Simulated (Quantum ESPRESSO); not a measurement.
# CdSe (F-43m): potentials for phonons, part 2 of 3

Wanted: the same phonon run on CdSe (F-43m) at several levels.

Quantum ESPRESSO 7.5; DFT LDA, scalar-relativistic, plane waves, GBRV ultrasoft pseudopotentials.

So far. Step 2 (A probe with smearing): A gap of 0.24 eV on this mesh is too small to trust, so smearing is kept; the start stands at -3.2 GPa. Step 5 (Self-consistent run for the response): The cell stands at -0.037 GPa, close enough for phonons.

## 7. Zone-centre response

At q = 0 one unit cell holds all displacements; symmetry groups them into irreducible representations that are solved one by one. The response to a field gives ε∞ and the Born charges, which polar modes need.

The input, ph.in:

```
phonons
 &inputph
    prefix='x',
    outdir='./tmp',
    fildyn='g.dyn',
    tr2_ph=1.0d-18,
    epsil=.true.,
 /
0.000000000000 0.000000000000 0.000000000000
```

On the command line:

```bash
$ OMP_NUM_THREADS=1 mpirun -n 8 ph.x -nk 8 -in ph.in > ph.out
```

Log:

```text
[banners, grids, parts of the stress and lines that vanish by symmetry left out]
[banner, memory and clock lines left out]
Program PHONON v.7.5

     ./tmp/x.save/

     IMPORTANT: XC functional enforced from input :
     Exchange-correlation= PZ
                           (   1   1   0   0   0   0   0)
     Any further DFT definition will be discarded
     Please, verify this is what you really want

     G-vector sticks info

     Check: negative core charge=   -0.000001

     negative rho (up, down):  2.191E-02 0.000E+00
     Reading collected, re-writing distributed wavefunctions in ./tmp/

     Number and degeneracy of irreps per q-point
       N         xq(1)         xq(2)         xq(3)   N irreps
       1   0.000000000   0.000000000   0.000000000       2
        3   3

     Calculation of q =    0.0000000   0.0000000   0.0000000

     phonons

     bravais-lattice index     =            0
     lattice parameter (alat)  =       8.0328  a.u.
     unit-cell volume          =     366.5140 (a.u.)^3
     number of atoms/cell      =            2
     number of atomic types    =            2
     kinetic-energy cut-off    =      40.0000  Ry
     charge density cut-off    =     240.0000  Ry
     convergence threshold     =      1.0E-18
     beta                      =       0.7000
     number of iterations used =            4
     Exchange-correlation= PZ
                           (   1   1   0   0   0   0   0)

     celldm(1)=    8.03283  celldm(2)=    0.00000  celldm(3)=    0.00000
     celldm(4)=    0.00000  celldm(5)=    0.00000  celldm(6)=    0.00000

     crystal axes: (cart. coord. in units of alat)
               a(1) = ( -0.7071  0.0000  0.7071 )
               a(2) = (  0.0000  0.7071  0.7071 )
               a(3) = ( -0.7071  0.7071  0.0000 )

     reciprocal axes: (cart. coord. in units 2 pi/alat)
               b(1) = ( -0.7071 -0.7071  0.7071 )
               b(2) = (  0.7071  0.7071  0.7071 )
               b(3) = ( -0.7071  0.7071 -0.7071 )

     Atoms inside the unit cell:

     Cartesian axes

     site n.  atom      mass           positions (alat units)
        1  Cd    112.4140   tau(    1) = (    0.00000    0.00000    0.00000  )
        2  Se     78.9710   tau(    2) = (   -1.06066    1.06066    1.06066  )

     Computing dynamical matrix for
                    q = (   0.0000000   0.0000000   0.0000000 )

     25 Sym.Ops. (with q -> -q+G )

     G cutoff =  392.2731  (  23049 G-vectors)     FFT grid: ( 40, 40, 40)
     G cutoff =  261.5154  (  12507 G-vectors)  smooth grid: ( 36, 36, 36)
     number of k points=    72
                       cart. coord. in units 2pi/alat
        k(    1) = (   0.0000000   0.0000000   0.0000000), wk =   0.0011574
        k(    2) = (  -0.0589256   0.0589256  -0.0589256), wk =   0.0092593
        k(    3) = (  -0.1178511   0.1178511  -0.1178511), wk =   0.0092593
        [... further k-points left out ...]

     PseudoPot. # 1 for Cd read from file:
     ./pseudo/Cd.upf
     Pseudo is Ultrasoft + core correction, Zval = 12.0
     Using radial grid of  889 points,  6 beta functions with:
                l(1) =   0
                l(2) =   0
                l(3) =   1
                l(4) =   1
                l(5) =   2
                l(6) =   2
     Q(r) pseudized with  6 coefficients,  rinner =    1.000   1.000   1.000
                                                       1.000   1.000

     PseudoPot. # 2 for Se read from file:
     ./pseudo/Se.upf
     Pseudo is Ultrasoft + core correction, Zval =  6.0
     Using radial grid of  877 points,  6 beta functions with:
                l(1) =   0
                l(2) =   0
                l(3) =   1
                l(4) =   1
                l(5) =   2
                l(6) =   2
     Q(r) pseudized with  8 coefficients,  rinner =    1.300   1.300   1.300
                                                       1.300   1.300

     Mode symmetry, T_d (-43m)  point group:

     Electric field:
     Dielectric constant
     Born effective charges as d Force / d E

     Atomic displacements:
     There are    2 irreducible representations

     Representation     1      3 modes -  To be done

     Representation     2      3 modes -  To be done

     Alpha used in Ewald sum =   2.4000

     negative rho (up, down):  2.191E-02 0.000E+00

     Electric Fields Calculation

      iter #   1   av.it.:   7.1
      thresh= 1.000E-02 alpha_mix =  0.700 |ddv_scf|^2 =  1.995E-07

      iter #   2   av.it.:  15.3
      thresh= 4.467E-05 alpha_mix =  0.700 |ddv_scf|^2 =  1.157E-08

      iter #   3   av.it.:  15.5
      thresh= 1.075E-05 alpha_mix =  0.700 |ddv_scf|^2 =  1.625E-10

      iter #   4   av.it.:  15.5
      thresh= 1.275E-06 alpha_mix =  0.700 |ddv_scf|^2 =  3.533E-12

      iter #   5   av.it.:  15.9
      thresh= 1.880E-07 alpha_mix =  0.700 |ddv_scf|^2 =  1.858E-13

      iter #   6   av.it.:  15.4
      thresh= 4.310E-08 alpha_mix =  0.700 |ddv_scf|^2 =  4.468E-15

      iter #   7   av.it.:  16.0
      thresh= 6.685E-09 alpha_mix =  0.700 |ddv_scf|^2 =  7.564E-17

      iter #   8   av.it.:  16.8
      thresh= 8.697E-10 alpha_mix =  0.700 |ddv_scf|^2 =  4.309E-19

     End of electric fields calculation

          Dielectric constant in cartesian axis

          (      14.617671337      -0.000000000       0.000000000 )
          (      -0.000000000      14.617671337      -0.000000000 )
          (       0.000000000      -0.000000000      14.617671337 )

          Effective charges (d Force / dE) in cartesian axis without acoustic sum rule applied (asr)

           atom    1  Cd    Mean Z*:        2.28813
      Ex  (        2.28813        0.00000        0.00000 )
      Ey  (        0.00000        2.28813       -0.00000 )
      Ez  (        0.00000       -0.00000        2.28813 )
           atom    2  Se    Mean Z*:       -2.30315
      Ex  (       -2.30315        0.00000        0.00000 )
      Ey  (        0.00000       -2.30315       -0.00000 )
      Ez  (        0.00000        0.00000       -2.30315 )

          Effective charges Sum: Mean:       -0.01502
             -0.01502        0.00000        0.00000
              0.00000       -0.01502       -0.00000
              0.00000       -0.00000       -0.01502

          Effective charges (d Force / dE) in cartesian axis with asr applied:
           atom    1  Cd    Mean Z*:        2.29564
      E*x (        2.29564        0.00000       -0.00000 )
      E*y (        0.00000        2.29564       -0.00000 )
      E*z (       -0.00000       -0.00000        2.29564 )
           atom    2  Se    Mean Z*:       -2.29564
      E*x (       -2.29564       -0.00000        0.00000 )
      E*y (       -0.00000       -2.29564        0.00000 )
      E*z (        0.00000        0.00000       -2.29564 )

     Representation #   1 modes #   1   2   3

     Self-consistent Calculation

      iter #   1   av.it.:   5.4
      thresh= 1.000E-02 alpha_mix =  0.700 |ddv_scf|^2 =  8.956E-08

      iter #   2   av.it.:  16.4
      thresh= 2.993E-05 alpha_mix =  0.700 |ddv_scf|^2 =  5.919E-09

      iter #   3   av.it.:  16.9
      thresh= 7.693E-06 alpha_mix =  0.700 |ddv_scf|^2 =  3.746E-10

      iter #   4   av.it.:  16.3
      thresh= 1.936E-06 alpha_mix =  0.700 |ddv_scf|^2 =  7.448E-12

      iter #   5   av.it.:  17.0
      thresh= 2.729E-07 alpha_mix =  0.700 |ddv_scf|^2 =  2.918E-13

      iter #   6   av.it.:  16.7
      thresh= 5.402E-08 alpha_mix =  0.700 |ddv_scf|^2 =  1.133E-15

[...]
End of self-consistent calculation

     Convergence has been achieved

     Representation #   2 modes #   4   5   6

     Self-consistent Calculation

[...]
iter #   2   av.it.:  15.5
      thresh= 1.319E-04 alpha_mix =  0.700 |ddv_scf|^2 =  2.835E-07

      iter #   3   av.it.:  15.0
      thresh= 5.324E-05 alpha_mix =  0.700 |ddv_scf|^2 =  1.300E-10

      iter #   4   av.it.:  17.2
      thresh= 1.140E-06 alpha_mix =  0.700 |ddv_scf|^2 =  8.788E-12

      iter #   5   av.it.:  16.2
      thresh= 2.964E-07 alpha_mix =  0.700 |ddv_scf|^2 =  1.642E-13

      iter #   6   av.it.:  16.1
      thresh= 4.053E-08 alpha_mix =  0.700 |ddv_scf|^2 =  4.925E-16

      iter #   7   av.it.:  15.9
      thresh= 2.219E-09 alpha_mix =  0.700 |ddv_scf|^2 =  1.851E-17

      iter #   8   av.it.:  16.5
      thresh= 4.303E-10 alpha_mix =  0.700 |ddv_scf|^2 =  1.999E-19

     End of self-consistent calculation

     Convergence has been achieved

     Number of q in the star =    1
     List of q in the star:
          1   0.000000000   0.000000000   0.000000000

          Dielectric constant in cartesian axis

          (      14.617671337      -0.000000000       0.000000000 )
          (      -0.000000000      14.617671337      -0.000000000 )
          (       0.000000000      -0.000000000      14.617671337 )

          Effective charges (d Force / dE) in cartesian axis without acoustic sum rule applied (asr)

           atom    1  Cd    Mean Z*:        2.28813
      Ex  (        2.28813        0.00000        0.00000 )
      Ey  (        0.00000        2.28813       -0.00000 )
      Ez  (        0.00000       -0.00000        2.28813 )
           atom    2  Se    Mean Z*:       -2.30315
      Ex  (       -2.30315        0.00000        0.00000 )
      Ey  (        0.00000       -2.30315       -0.00000 )
      Ez  (        0.00000        0.00000       -2.30315 )

          Effective charges Sum: Mean:       -0.01502
             -0.01502        0.00000        0.00000
              0.00000       -0.01502       -0.00000
              0.00000       -0.00000       -0.01502

          Effective charges (d Force / dE) in cartesian axis with asr applied:
           atom    1  Cd    Mean Z*:        2.29564
      E*x (        2.29564        0.00000       -0.00000 )
      E*y (        0.00000        2.29564       -0.00000 )
      E*z (       -0.00000       -0.00000        2.29564 )
           atom    2  Se    Mean Z*:       -2.29564
      E*x (       -2.29564       -0.00000        0.00000 )
      E*y (       -0.00000       -2.29564        0.00000 )
      E*z (        0.00000        0.00000       -2.29564 )

     Diagonalizing the dynamical matrix

     q = (    0.000000000   0.000000000   0.000000000 )

 **************************************************************************
     freq (    1) =      -0.216446 [THz] =      -7.219868 [cm-1]
     freq (    2) =      -0.216446 [THz] =      -7.219868 [cm-1]
     freq (    3) =      -0.216446 [THz] =      -7.219868 [cm-1]
     freq (    4) =       5.274789 [THz] =     175.948009 [cm-1]
     freq (    5) =       5.274789 [THz] =     175.948009 [cm-1]
     freq (    6) =       5.274789 [THz] =     175.948009 [cm-1]
 **************************************************************************

     Mode symmetry, T_d (-43m)  point group:

     freq (   1-   3) =         -7.2  [cm-1]   --> T_2  G_15 P_4   I+R
     freq (   4-   6) =        175.9  [cm-1]   --> T_2  G_15 P_4   I+R
```

Elapsed: 1.7 min, on 8 MPI ranks of Arm Neoverse V2, shared host.

Read from the output:

```
miss of the charge sum rule                                       : 0.01502 e
largest acoustic frequency at the zone centre before the sum rule : -7.22 cm⁻¹
highest optical zone-centre mode (no LO-TO term)                  : 175.9 cm⁻¹
lowest optical zone-centre mode                                   : 175.9 cm⁻¹
mean high-frequency dielectric constant                           : 14.62
largest Born charge in size (third of the trace)                  : 2.303 e
```

Born charge (rows field, columns displacement), before the sum rule (e), principal values of the symmetric part by kind of site:

| atom | atoms with these values | low | middle | high | mean |
| --- | --- | --- | --- | --- | --- |
| Cd1 | 1 | 2.29 | 2.29 | 2.29 | 2.29 |
| Se2 | 1 | -2.30 | -2.30 | -2.30 | -2.30 |

In full for Se2:

```
-2.30  0.00  0.00
 0.00 -2.30  0.00
 0.00  0.00 -2.30
```

High-frequency dielectric tensor:

```
14.62  0.00  0.00
 0.00 14.62  0.00
 0.00  0.00 14.62
```

The acoustic modes at Γ come out as far as 7.2 cm⁻¹ from zero, where they should vanish, a small numerical error; the Born charges miss their sum rule by 0.015 e, which is good.

## 8. Modes with the sum rule

A rigid shift of the crystal must cost nothing, but grids and finite bases break this; the acoustic sum rule is imposed before the matrix is diagonalised again. With Born charges the intensities follow, and the static dielectric tensor.

The input, dynmat.in:

```
 &input
    fildyn='g.dyn',
    asr='simple',
    fileig='dynmat.eig',
    lperm=.true.,
 /
```

On the command line:

```bash
$ dynmat.x -in dynmat.in > dynmat.out
```

Log:

```text
[banner, memory and clock lines left out]
Program DYNMAT v.7.5

     Reading Dynamical Matrix from file g.dyn
     ...Force constants read
     ...epsilon and Z* read
     A direction for q was not specified:TO-LO splitting will be absent

     Polarizability (A^3 units)
     multiply by 0.180531 for Clausius-Mossotti correction
        58.855479   -0.000000    0.000000
        -0.000000   58.855479   -0.000000
         0.000000   -0.000000   58.855479

     IR activities are in (D/A)^2/amu units

# mode   [cm-1]    [THz]      IR
    1      0.00    0.0000    0.0000
    2      0.00    0.0000    0.0000
    3      0.00    0.0000    0.0000
    4    176.09    5.2790    2.6212
    5    176.09    5.2790    2.6212
    6    176.09    5.2790    2.6212

Electronic dielectric permittivity tensor (relative, adimensional)
        14.617671   -0.000000    0.000000
        -0.000000   14.617671   -0.000000
         0.000000   -0.000000   14.617671

 ... with zone-center polar mode contributions
        17.937387    0.000000    0.000000
         0.000000   17.937387    0.000000
         0.000000    0.000000   17.937387
```

It took 0.46 s on 1 thread.

Read from the output:

```
highest optical zone-centre mode (no LO-TO term) : 176.1 cm⁻¹
lowest optical zone-centre mode                  : 176.1 cm⁻¹
mean static dielectric constant                  : 17.94
```

Unit eigenvectors of the mass-weighted matrix after the sum rule; no LO-TO term. The modes at Γ (shares of kinetic energy by element, %):

| mode | frequency (cm⁻¹) | symmetry | Cd % | Se % |
| --- | --- | --- | --- | --- |
| 1 | 0.0 | acoustic | 59 | 41 |
| 2 | 0.0 | acoustic | 59 | 41 |
| 3 | 0.0 | acoustic | 59 | 41 |
| 4 | 176.1 | T2 | 41 | 59 |
| 5 | 176.1 | T2 | 41 | 59 |
| 6 | 176.1 | T2 | 41 | 59 |

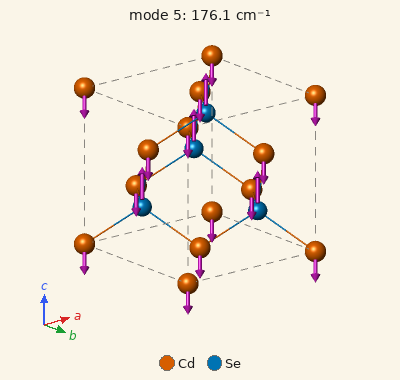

Displacement patterns of mode 5 at Γ; arrows are exaggerated. Bonds to atoms that aren't drawn are left out. Some periodic images of atoms are drawn too.

Degenerate modes summed, no LO-TO term. Infrared lines, with heights relative to the strongest:

| position (cm⁻¹) | lines merged | label | IR intensity, relative |
| --- | --- | --- | --- |
| 176 | 3 | T2 | 100 |

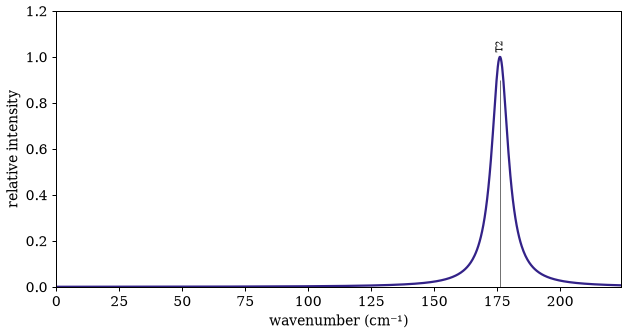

The infrared spectrum, broadened with Lorentzians of width 8 cm⁻¹; bars mark the lines.

Static dielectric tensor (ions relaxed, fixed cell):

```
17.94  0.00  0.00
 0.00 17.94  0.00
 0.00  0.00 17.94
```

The rule moves no optical mode by more than 0.2 cm⁻¹.

## 9. Modes along a direction of q (1 0 0)

A longitudinal polar mode sets up a macroscopic field that stiffens it; the term hangs on the direction from which q goes to zero.

The input, dynmat.in:

```
 &input
    fildyn='g.dyn',
    asr='simple',
    fileig='dynmat.eig',
    q(1)=1.0,
    q(2)=0.0,
    q(3)=0.0,
 /
```

On the command line:

```bash
$ dynmat.x -in dynmat.in > dynmat.out
```

Log:

```text
[banner, memory and clock lines left out]
Program DYNMAT v.7.5

     Reading Dynamical Matrix from file g.dyn
     ...Force constants read
     ...epsilon and Z* read

     Polarizability (A^3 units)
     multiply by 0.180531 for Clausius-Mossotti correction
        58.855479   -0.000000    0.000000
        -0.000000   58.855479   -0.000000
         0.000000   -0.000000   58.855479

     IR activities are in (D/A)^2/amu units

# mode   [cm-1]    [THz]      IR
    1     -0.00   -0.0000    0.0000
    2      0.00    0.0000    0.0000
    3      0.00    0.0000    0.0000
    4    176.09    5.2790    2.6212
    5    176.09    5.2790    2.6212
    6    195.06    5.8477    2.6212
```

The job ended after 0.46 s (1 thread).

Numbers from this step:

- highest mode moved by the LO-TO term: 195.1 cm⁻¹

Zone-centre frequencies as printed; negative means imaginary. Modes:

| mode | frequency (cm⁻¹) |
| --- | --- |
| 1 | 0 |
| 2 | 0 |
| 3 | 0 |
| 4 | 176.1 |
| 5 | 176.1 |
| 6 | 195.1 |

The field moves one mode, from 176 to 195 cm⁻¹; the others stay.

## 10. Relaxing the cell and atoms, LDA, JTH PAW

The potential files change with the level, under the same file names as before.

This step: DFT LDA, scalar-relativistic, plane waves, JTH PAW pseudopotentials (Quantum ESPRESSO 7.5).

The input, relax.in:

```
 &control
    calculation='vc-relax',
    prefix='x',
    outdir='./tmp',
    pseudo_dir='./pseudo',
    tprnfor=.true.,
    tstress=.true.,
    forc_conv_thr=2.0d-05,
    etot_conv_thr=1.0d-07,
    nstep=40,
 /
 &system
    ibrav=0,
    nat=2,
    ntyp=2,
    ecutwfc=48,
    ecutrho=240.0,
    occupations='fixed',
    nbnd=11,
 /
 &electrons
    conv_thr=1.0d-11,
    mixing_beta=0.7,
    electron_maxstep=100,
 /
 &ions
 /
 &cell
    press_conv_thr=0.2,
 /
ATOMIC_SPECIES
 Cd    112.4140  Cd.upf
 Se     78.9710  Se.upf
CELL_PARAMETERS angstrom
    -3.005762340    0.000000000    3.005762340
     0.000000000    3.005762340    3.005762340
    -3.005762340    3.005762340    0.000000000
ATOMIC_POSITIONS crystal
 Cd     0.000000000   0.000000000   0.000000000
 Se     0.750000000   0.750000000   0.750000000
K_POINTS automatic
 10 10 10 0 0 0
```

On the command line:

```bash
$ OMP_NUM_THREADS=1 mpirun -n 8 pw.x -nk 8 -in relax.in > relax.out
```

Log:

```text
[banners, grids, parts of the stress and lines that vanish by symmetry left out]
[banner, memory and clock lines left out]
Program PWSCF v.7.5

[...]
kinetic-energy cutoff     =      48.0000  Ry
     charge density cutoff     =     240.0000  Ry
     scf convergence threshold =      1.0E-11
[...]
energy convergence thresh.=      1.0E-07
     force convergence thresh. =      2.0E-05
     press convergence thresh. =      2.0E-01
     Exchange-correlation= SLA PW NOGX NOGC
                           (   1   4   0   0   0   0   0)
[...]
24 Sym. Ops. (no inversion) found
[...]
number of k points=    47
[...]
c_bands:  2 eigenvalues not converged
[...]
End of self-consistent calculation
[...]
highest occupied, lowest unoccupied level (ev):     5.7101    6.1010
!    total energy              =    -554.72853067 Ry
[...]
(   1   4   0   0   0   0   0)
[...]
24 Sym. Ops. (no inversion) found
[...]
number of k points=    47
[...]
c_bands:  1 eigenvalues not converged
     c_bands:  1 eigenvalues not converged
     c_bands:  1 eigenvalues not converged
     c_bands:  1 eigenvalues not converged
[...]
c_bands:  4 eigenvalues not converged
     c_bands:  1 eigenvalues not converged
[...]
End of self-consistent calculation
[...]
highest occupied, lowest unoccupied level (ev):     5.7477    6.1442
!    total energy              =    -554.72853057 Ry
[...]
convergence has been achieved in  12 iterations
[...]
atom    1 type  1   force =     0.00000000    0.00000000   -0.00000000
     atom    2 type  2   force =    -0.00000000    0.00000000    0.00000000
     Total force =     0.000000     Total SCF correction =     0.000000
[...]
total   stress  (Ry/bohr**3)                   (kbar)     P=        0.02
[...]
XML data file, charge density, pseudopotentials, collected wavefunctions
```

It took 29 s on 8 MPI ranks.

Little changed from the start: no atom moved by 0.005 Å and no cell edge by 0.1 %.

Read from the output:

- volume per atom: 27.08 Å³
- pressure: 0.002 GPa
- gap on the k-mesh: 0.3965 eV

The volume changes by -0.3 % from the cell with which this run began.

(Continued in part 3 of 3.)

[Host names and launcher messages were left out of these logs when they were recorded.]

[Logs are printed without paths, hosts, clocks, repeated set-up lines and the standing remarks that a program may print on its own settings, such as how far it seeks lower states.]

[Hosts, paths, dates, database ids (printed as entryN), source tags and the programs' standing remarks are cut or masked in the printed files.]
